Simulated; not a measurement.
**The g tensor of CsVI3, calculated**

What g values does CsVI3 have, along which axes, and how far do they hang on the level of theory?

Program: an electronic-structure code. Level of theory: DFT, PBE+U, plane-wave PAW, PAW set soft_2, collinear spin, scalar-relativistic. Results are calculated unless marked as measured.

### Step 1. The starting structure

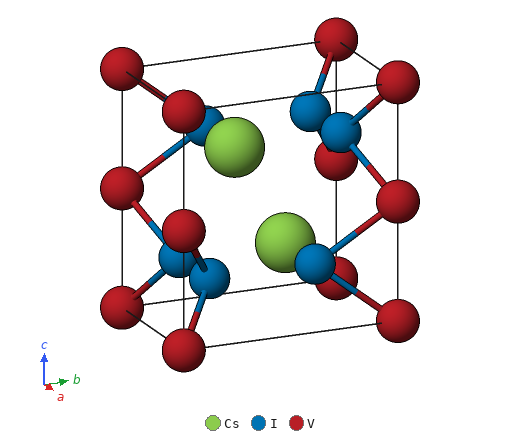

Start, viewed slightly off an axis; caesium green, iodine blue, vanadium red. Bonds to atoms that aren't drawn are left out. Some periodic images of atoms are drawn too.

The structure is an entry of the Crystallography Open Database.

The 2 V moments of the cell that is run start parallel. In a paramagnet exchange averages the ions' tensors into one line, which the cell's tensor stands for; it tells nothing where the spins pair up instead.

### Step 2. The main run

One collinear run gives the spin density, also at the nuclei; a second pass then couples the two spin channels by spin-orbit coupling for several directions of the moment, which gives orbital moments and direction energies. U = 3 eV on V is meant to offset the tendency of semilocal functionals to spread the spin.

File input.yaml:

```yaml
crystal:
  lattice:
    - [8.124, 0.0, 0.0]
    - [-4.062, 7.0355903803, 0.0]
    - [0.0, 0.0, 6.774]
  atoms:
    - { symbol: Cs, position: [0.6666666667, 0.3333333333, 0.75] }
    - { symbol: Cs, position: [0.3333333333, 0.6666666667, 0.25] }
    - { symbol: I, position: [0.831, 0.662, 0.25] }
    - { symbol: I, position: [0.662, 0.831, 0.75] }
    - { symbol: I, position: [0.831, 0.169, 0.25] }
    - { symbol: I, position: [0.169, 0.338, 0.75] }
    - { symbol: I, position: [0.338, 0.169, 0.25] }
    - { symbol: I, position: [0.169, 0.831, 0.75] }
    - { symbol: V, position: [0.0, 0.0, 0.5], spin: 3.0 }
    - { symbol: V, position: [0.0, 0.0, 0.0], spin: 3.0 }
magnetization:
  spin_polarized: true
kpoints:
  mp_grid: { grid: [3, 3, 3] }
scf:
  lower_state_search: "off"
  occupations: { method: fermi_dirac, width: 0.01 }
hamiltonian:
  xc: pbe
  hubbard: [{ species: V, l: d, u_eff: 3 }]
output:
  efg:
    contact_densities: true
    quadrupole_moments_barn: { Cs: -0.00343, I: -0.68822, V: -0.052 }
  forces: true
  eigenstates:
    nscf_kmesh: { grid: [3, 3, 3] }
    top_band: c141
    magnetocrystalline_anisotropy:
      directions:
# [... lines on directions and stored grids left out ...]
```

On the command line:

```sh
$ dft run input.yaml --threads 2 --pin off --max-ram 5120MiB --backend cpu --events-out ev --progress --plain --runs-dir out
```

Numbers of over 12 decimals in the logs are rounded to 6 here.

What it wrote:

```text
[...]
I, Cs: output.efg is read without spin–orbit coupling, which moves field gradients at and beside such atoms by some per cent and up to a factor of two; PAW files take it under magnetization.noncollinear and magnetization.spin_orbit
Engine: dft, aarch64-unknown-linux-gnu
Pseudopotentials: kind: paw
Pseudopotential: Cs, paw, valence charge 9, recommended cutoff 420 eV (normal), Cs.paw
Pseudopotential: I, paw, valence charge 17, recommended cutoff 420 eV (normal), I.paw
Pseudopotential: V, paw, valence charge 13, recommended cutoff 420 eV (normal), V.paw
Functional definition: PBE
  parameter kappa = 0.804
  parameter beta = 0.066725
  exchange = pbe_x(kappa = kappa, mu = beta*pi^2/3)
  correlation = pbe_c(beta = beta)
Crystal: 10 atoms, lattice volume = 387.182 Å³
Basis set: ecut = 420 eV, 7613 PW (Γ), exchange–correlation on 120×120×96 points (8 copies of the dense FFT grid, shifted against one another)
Bands: 92, of which v1, the nominal top of the filled ones, is band 73 counted from 1 (72 counted from 0)
Symmetry: 24 space group operations
Space group: P63/mmc (ITA 194), of the structure as read, at distance tolerance 7.3e-5 Å
Magnetic group: BNS 194.263 (UNI 1493), of the structure as read, at distance tolerance 7.3e-5 Å
k-points: 6 of 27
Non-local potential: Cs, projectors of the file, l = 0: 3, l = 1: 2, l = 2: 2, l = 3: 2
Non-local potential: I, projectors of the file, l = 0: 2, l = 1: 2, l = 2: 2, l = 3: 2
Non-local potential: V, projectors of the file, l = 0: 3, l = 1: 2, l = 2: 3, l = 3: 1
PAW form: soft (Blöchl's): semilocal exchange-correlation on the pseudo side does not see the compensation charge
PAW one-centre angular grid: Cs, 194 points (default); XC on 64 Gauss nodes
PAW one-centre angular grid: I, 590 points (default); XC on 64 Gauss nodes
PAW one-centre angular grid: V, 590 points (default); XC on 64 Gauss nodes
Initial density: superposition of atomic densities (chi_scale 0.1, normalization cell, long waves kept (reshape's long-wave potential 0.00 eV rms))
Starting moments: Σ|m| = 6 μB on 2 of 10 sites
Initial wavefunctions: pseudopotential atomic-orbital guess
Functional: x = pbe(κ = 0.804, μ = 0.219515), c = pbe(β = 0.066725)
SCF iter   1: F=—  HF=-62264.950425 eV  |F-HF|=—  |Δ(HF+E_count)|=         —  Δρ=9.80e-2 (↑9.80e-2 ↓4.86e-2)  dr2=1.59e2  dr2_m=2.47e0  M=7.426 μB ∫|m|=8.166 μB  β_m=0.30  ethr=3.10e-3  ⟨swp⟩=8.3  Hψ=4700  notcnv=0  defer=8
preconditioner: auto → Kerker (q_TF=auto, 2.319 Å⁻¹)  [metal: Δε(μ)=0.007 eV  Ē_g=8.568 eV  σ=0.010 eV  W_gap=0.17  n_scr=70 (ndim 8)  ℏωp=15.3 eV  f_vac=0.028  D(μ)=37.03/eV (n_scr^D=464)]
spin=Collinear: Kerker preconditioning applied to the charge; magnetization (m = ρ↑ − ρ↓) channel mixes plain (no charge-response kernel on spin).
SCF iter   2: F=—  HF=-62250.417024 eV  |F-HF|=—  |Δ(HF+E_count)|=    1.45e1  Δρ=2.28e-2 (↑2.28e-2 ↓1.04e-2)  dr2=6.19e0  dr2_m=3.04e-1  M=6.000 μB ∫|m|=7.564 μB  β_m=0.30  ethr=3.10e-3  ⟨swp⟩=4.8  Hψ=2654  notcnv=0  defer=121
Mixer restart at iter 2: flushing history
preconditioner: auto → Resta (q_TF=auto, 2.319 Å⁻¹)  ε∞=3.7  [insulator: Δε(μ)=0.273 eV  Ē_g=9.352 eV  σ=0.010 eV  W_gap=1.00  n_scr=70 (ndim 8)  ℏωp=15.3 eV  f_vac=0.024  D(μ)=0.00/eV (n_scr^D=0)  ε∞_Penn≈3.7]
spin=Collinear: Resta preconditioning applied to the charge; magnetization (m = ρ↑ − ρ↓) channel mixes plain (no charge-response kernel on spin).
spin-set hold released at iteration 2 (the charge has settled, or the pull on large starting moments outlasts its swing): the magnetisation degrees of freedom join the quasi-Newton model from the next iteration; the mixer history was flushed
SCF iter   3: F=—  HF=-62249.885155 eV  |F-HF|=—  |Δ(HF+E_count)|=   5.32e-1  Δρ=1.85e-2 (↑1.85e-2 ↓6.84e-3)  dr2=2.23e0  dr2_m=2.34e-1  M=6.000 μB ∫|m|=7.195 μB  β_m=0.63  ethr=3.10e-3  ⟨swp⟩=2.9  Hψ=1424  notcnv=0  defer=136
SCF iter   4: F=—  HF=-62250.696692 eV  |F-HF|=—  |Δ(HF+E_count)|=   8.12e-1  Δρ=7.48e-3 (↑7.48e-3 ↓3.00e-3)  dr2=4.72e-1  dr2_m=2.69e-2  M=6.000 μB ∫|m|=6.898 μB  β_m=0.60  ethr=1.53e-3  ⟨swp⟩=4.8  Hψ=2700  notcnv=0  defer=132
SCF iter   5: F=—  HF=-62250.651868 eV  |F-HF|=—  |Δ(HF+E_count)|=   4.48e-2  Δρ=3.80e-3 (↑3.80e-3 ↓1.11e-3)  dr2=1.39e-1  dr2_m=1.07e-2  M=6.000 μB ∫|m|=6.633 μB  β_m=0.64  ethr=3.23e-4  ⟨swp⟩=4.6  Hψ=2250  notcnv=0  defer=147
SCF iter   6: F=—  HF=-62250.653728 eV  |F-HF|=—  |Δ(HF+E_count)|=   1.86e-3  Δρ=1.62e-3 (↑1.62e-3 ↓5.91e-4)  dr2=2.62e-2  dr2_m=2.26e-3  M=6.000 μB ∫|m|=6.596 μB  β_m=0.82  ethr=9.52e-5  ⟨swp⟩=3.2  Hψ=1404  notcnv=0  defer=147
SCF iter   7: F=—  HF=-62250.658163 eV  |F-HF|=—  |Δ(HF+E_count)|=   4.43e-3  Δρ=3.38e-4 (↑3.38e-4 ↓2.23e-4)  dr2=9.12e-4  dr2_m=1.39e-4  M=6.000 μB ∫|m|=6.549 μB  β_m=0.82  ethr=1.79e-5  ⟨swp⟩=4.2  Hψ=1835  notcnv=0  defer=146
SCF iter   8: F=—  HF=-62250.658875 eV  |F-HF|=—  |Δ(HF+E_count)|=   7.12e-4  Δρ=5.16e-5 (↑5.16e-5 ↓4.96e-5)  dr2=3.46e-5  dr2_m=2.88e-6  M=6.000 μB ∫|m|=6.528 μB  β_m=0.91  ethr=6.25e-7  ⟨swp⟩=3.3  Hψ=2029  notcnv=0  defer=146
SCF iter   9: F=—  HF=-62250.659101 eV  |F-HF|=—  |Δ(HF+E_count)|=   2.27e-4  Δρ=2.53e-5 (↑2.53e-5 ↓1.06e-5)  dr2=4.46e-6  dr2_m=4.68e-7  M=6.000 μB ∫|m|=6.524 μB  β_m=0.96  ethr=2.37e-8  ⟨swp⟩=2.3  Hψ=1949  notcnv=0  defer=146
SCF iter  10: F=—  HF=-62250.659106 eV  |F-HF|=—  |Δ(HF+E_count)|=   5.12e-6  Δρ=1.03e-5 (↑1.03e-5 ↓3.59e-6)  dr2=3.47e-7  dr2_m=1.01e-7  M=6.000 μB ∫|m|=6.524 μB  β_m=0.98  ethr=3.06e-9  ⟨swp⟩=2.4  Hψ=1820  notcnv=0  defer=146
SCF iter  11: F=-62250.659107 eV  HF=-62250.659107 eV  |F-HF|=1.10e-8  |Δ(HF+E_count)|=   9.49e-7  Δρ=3.28e-6 (↑3.28e-6 ↓1.31e-6)  dr2=5.84e-8  dr2_m=9.56e-9  M=6.000 μB ∫|m|=6.524 μB  ethr=6.85e-11  ⟨swp⟩=22.6  Hψ=10487  notcnv=0
SCF 1 converged in 11 iterations: F = -62250.659107 eV  dr2 = 5.84e-8
  greatest PAW one-centre occupation: 0.999 electrons in one spin orbital (limit 2), on the V atom at site 9 (counted from 0), in its partial waves of l = 0
NSCF: frozen V_eff on 6 k-points
Magnetocrystalline anisotropy: 0 of 6 k-points coupled
Magnetocrystalline anisotropy: 6 of 6 k-points coupled
SCF converged after 11 iterations
Magnetization: 6.0000 μB (76.0000 up, 70.0000 down)
Absolute magnetization: 6.5253 μB (∫|ρ↑−ρ↓|, with the PAW one-centre terms)
Spin contamination: 0.0547 ħ² per cell (⟨S²⟩ above its minimum at these occupations)
Per-site moments (μB) at R_I (Å): [(0.000240059, 1.675630), (0.000240059, 1.675630), (-0.023944, 1.204257), (-0.023944, 1.204257), (-0.023944, 1.204257), (-0.023944, 1.204257), (-0.023944, 1.204257), (-0.023944, 1.204257), (2.735060, 1.204257), (2.735060, 1.204257)]
Free energy (F): -62250.659107 eV
Harris-Foulkes:  -62250.659107 eV  (|F-HF|=1.10e-8)
Internal energy: -62250.659107 eV  (E = F + TS)
E sigma→0 (E₀):  -62250.659107 eV
Fermi energy:    6.769860 eV
[...]
--- Forces (eV/Å), atoms counted from 1 ---
  atom   1  Cs     0.00000000     0.00000000    -0.00000000
  atom   2  Cs     0.00000000     0.00000000     0.00000000
  atom   3  I      0.00000000     0.33752447     0.00000000
  atom   4  I      0.29230477     0.16876224    -0.00000000
  atom   5  I      0.29230477    -0.16876224    -0.00000000
  atom   6  I     -0.00000000    -0.33752447    -0.00000000
  atom   7  I     -0.29230477    -0.16876224     0.00000000
  atom   8  I     -0.29230477     0.16876224     0.00000000
  atom   9  V      0.00000000     0.00000000    -0.00000000
  atom  10  V      0.00000000    -0.00000000     0.00000000
  max |Σ_I F_I| component: 2.22e-16 eV/Å
--- PAW observables at the nuclei: V_zz in 10²¹ V/m², potentials from the cell's mean, atoms counted from 1 ---
[...]
atom   4  I  V_zz =   -21.724600   η = 0.7799   by run symmetry: allowed   C_q = +361.5209 MHz
            electrostatic potential = -8887.663433 V   contact ρ = 1603922.824742 e/Å³   contact ρ_s (e/Å³): all electrons +0.165628, valence +0.183007
  atom   5  I  V_zz =   -21.724600   η = 0.7799   by run symmetry: allowed   C_q = +361.5209 MHz
            electrostatic potential = -8887.663433 V   contact ρ = 1603922.824742 e/Å³   contact ρ_s (e/Å³): all electrons +0.165628, valence +0.183007
[...]
atom   7  I  V_zz =   -21.724600   η = 0.7799   by run symmetry: allowed   C_q = +361.5209 MHz
            electrostatic potential = -8887.663433 V   contact ρ = 1603922.824742 e/Å³   contact ρ_s (e/Å³): all electrons +0.165628, valence +0.183007
  atom   8  I  V_zz =   -21.724600   η = 0.7799   by run symmetry: allowed   C_q = +361.5209 MHz
            electrostatic potential = -8887.663433 V   contact ρ = 1603922.824742 e/Å³   contact ρ_s (e/Å³): all electrons +0.165628, valence +0.183007
  atom   9  V  V_zz =    -0.550463   η = 0.0000   by run symmetry: allowed   C_q = +0.6921 MHz
            electrostatic potential = -2688.436181 V   contact ρ = 65989.689587 e/Å³   contact ρ_s (e/Å³): all electrons -1.848014, valence +2.425175
  atom  10  V  V_zz =    -0.550463   η = 0.0000   by run symmetry: allowed   C_q = +0.6921 MHz
            electrostatic potential = -2688.436181 V   contact ρ = 65989.689587 e/Å³   contact ρ_s (e/Å³): all electrons -1.848014, valence +2.425175
--- Band table (eV; the first three rows and the last of 12) ---
[...]
Occupation matrices written to <dir>
```

Wall time 5.2 min (2 threads of Arm Neoverse V1, shared host); peak memory 1.6 GiB; 10 min of CPU time.

The cell carries 6.00 μB, S = 3/2 on each ion. V (atom 9) has 6 I at 2.92 Å round it and 2.74 μB in its sphere.

Energies and orbital moments by direction:

```csv
direction,energy (meV),orbital moment (μB),on atom 9 (μB)
[1 0 0],0.0000,0.0336,0.0260
[0 1 0],0.0000,0.0336,0.0260
[0 0 1],-0.4743,0.0149,0.0169
[1 1 0],0.0000,0.0336,0.0260
[1 0 1],-0.2372,0.0242,0.0215
[0 1 1],-0.2372,0.0242,0.0215
[1 1 1],-0.1581,0.0273,0.0230
```

With g(n) = 2.0023 + L(n)/S, L and S summed over the cell's ions (S = 3), fitted to a symmetric tensor and averaged over the point group, the principal values are:

```csv
g,axis x,axis y,axis z
2.0073,0.00,0.00,1.00
2.0135,0.00,1.00,0.00
2.0135,1.00,0.00,0.00
```

One ion alone (atom 9, its own sphere) gives ⊥ 2.020, ∥ 2.014. The cell's tensor adds the ligands' share.

The direction energies per ion, fitted to a tensor and divided by S(S − 1/2), give D = -1.28 cm⁻¹ (-38.2 GHz).

Contact couplings, A_iso = (4μ₀/3h) μB g_N μN ρ_s(0)/2S, with the ion's S:

```csv
atom,nucleus,atoms with this value,A_iso (MHz)
9,⁵¹V,2,-107.3
3,¹²⁷I,6,7.4
1,¹³³Cs,2,1.9
```

The ion's own value rests on core polarisation and comes out too small in this program at this level.

### Step 3. Cost against result

No level is known beforehand to be right for these quantities, so the functional, U and numerical settings are varied. All functionals run on PAW datasets made for PBE.

Times are on 2 threads of Arm Neoverse V1, shared host.

```csv
run,mesh,time,moment (μB),g₁,g₂,g₃,D (MHz),A_iso ⁵¹V (MHz),A_iso ¹²⁷I (MHz)
PBE+U V 3 eV,3×3×3,5.2 min,3.00,2.0073,2.0135,2.0135,-38228,-107.3,7.4
PBE,3×3×3,5.1 min,3.00,2.0155,2.0243,2.0243,-74617,-108.1,10.9
PBE+U V 4 eV,3×3×3,5.1 min,3.00,2.0034,2.0094,2.0094,-32179,-105.7,6.8
"PBE+U V 3 eV, smearing 0.05 eV",3×3×3,5 min,3.00,2.0073,2.0135,2.0135,-38231,-107.3,7.4
PBEsol+U V 3 eV,3×3×3,5 min,3.00,2.0093,2.0164,2.0164,-45248,-110.4,1.1
```

### Step 4. Results

```
spin                : S = 3/2 on V (as for V²⁺ d³), 6 I at 2.92 Å
g                   : ⊥ 2.0135, ∥ 2.0073
D                   : -1.28 cm⁻¹ (-38.2 GHz)
A_iso on V, atom 9  : -107.3 MHz (⁵¹V)
A_iso on I, atom 3  : 7.4 MHz (¹²⁷I), unsettled: 1.1 to 10.9 over the runs
A_iso on Cs, atom 1 : 1.9 MHz (¹³³Cs), unsettled: 1.5 to 3.5 over the runs
```

**Reading.** As a paramagnet of local spins, CsVI3 has S = 3/2 on each ion and g = ⊥ 2.0135, ∥ 2.0073, with D = -1.28 cm⁻¹ (-38.2 GHz) (PBE+U V 3 eV); the run puts the contact coupling on V at -107 MHz. The shift isn't negative as a less than half-filled shell alone would make it; the ligands' spin-orbit coupling offsets the ion's. D < 0: the spin prefers the main axis. The mean g shift is +0.019 at U = 0 eV, +0.009 at U = 3 eV and +0.005 at U = 4 eV. The run with smearing 0.05 eV moves g by less than 0.0001. Over the levels the principal g values move by up to 0.0149. The ion's own sphere gives a mean shift of +0.015 against +0.009 for the cell: the other atoms hold an orbital moment of opposite sign that cancels part of the ion's. Over the levels whose D holds up it spans -2.49 cm⁻¹ (-74.6 GHz) to -1.07 cm⁻¹ (-32.2 GHz). Orbital moments are counted in the atomic spheres alone. The contact coupling of a d ion comes from core polarisation, which the runs underestimate, at times by more than half, by the functional and perhaps by the program's treatment of the core; the orbital part of the hyperfine coupling isn't included. Contact couplings are scalar-relativistic, without spin-orbit terms, which matters on the heavy nuclei. The parallel pattern is a device, not a claim about the crystal's order. In it the couplings also hold the fields sent by neighbouring ions, which cancel in part in other patterns, so they aren't those of a dilute ion. In a concentrated magnet the direction energies also hold anisotropic exchange.

[Logs are printed without paths, hosts, clocks, repeated set-up lines and the standing remarks that a program may print on its own settings, such as how far it seeks lower states.]

[Hosts, paths, dates, database ids (printed as entryN), source tags and the programs' standing remarks are cut or masked in the printed files.]

[A later check with an all-electron program, on Mn²⁺ in one crystal, gave about the same coupling, so for Mn the shortfall against experiment is probably not the program's treatment of the core; other ions were not checked so.]
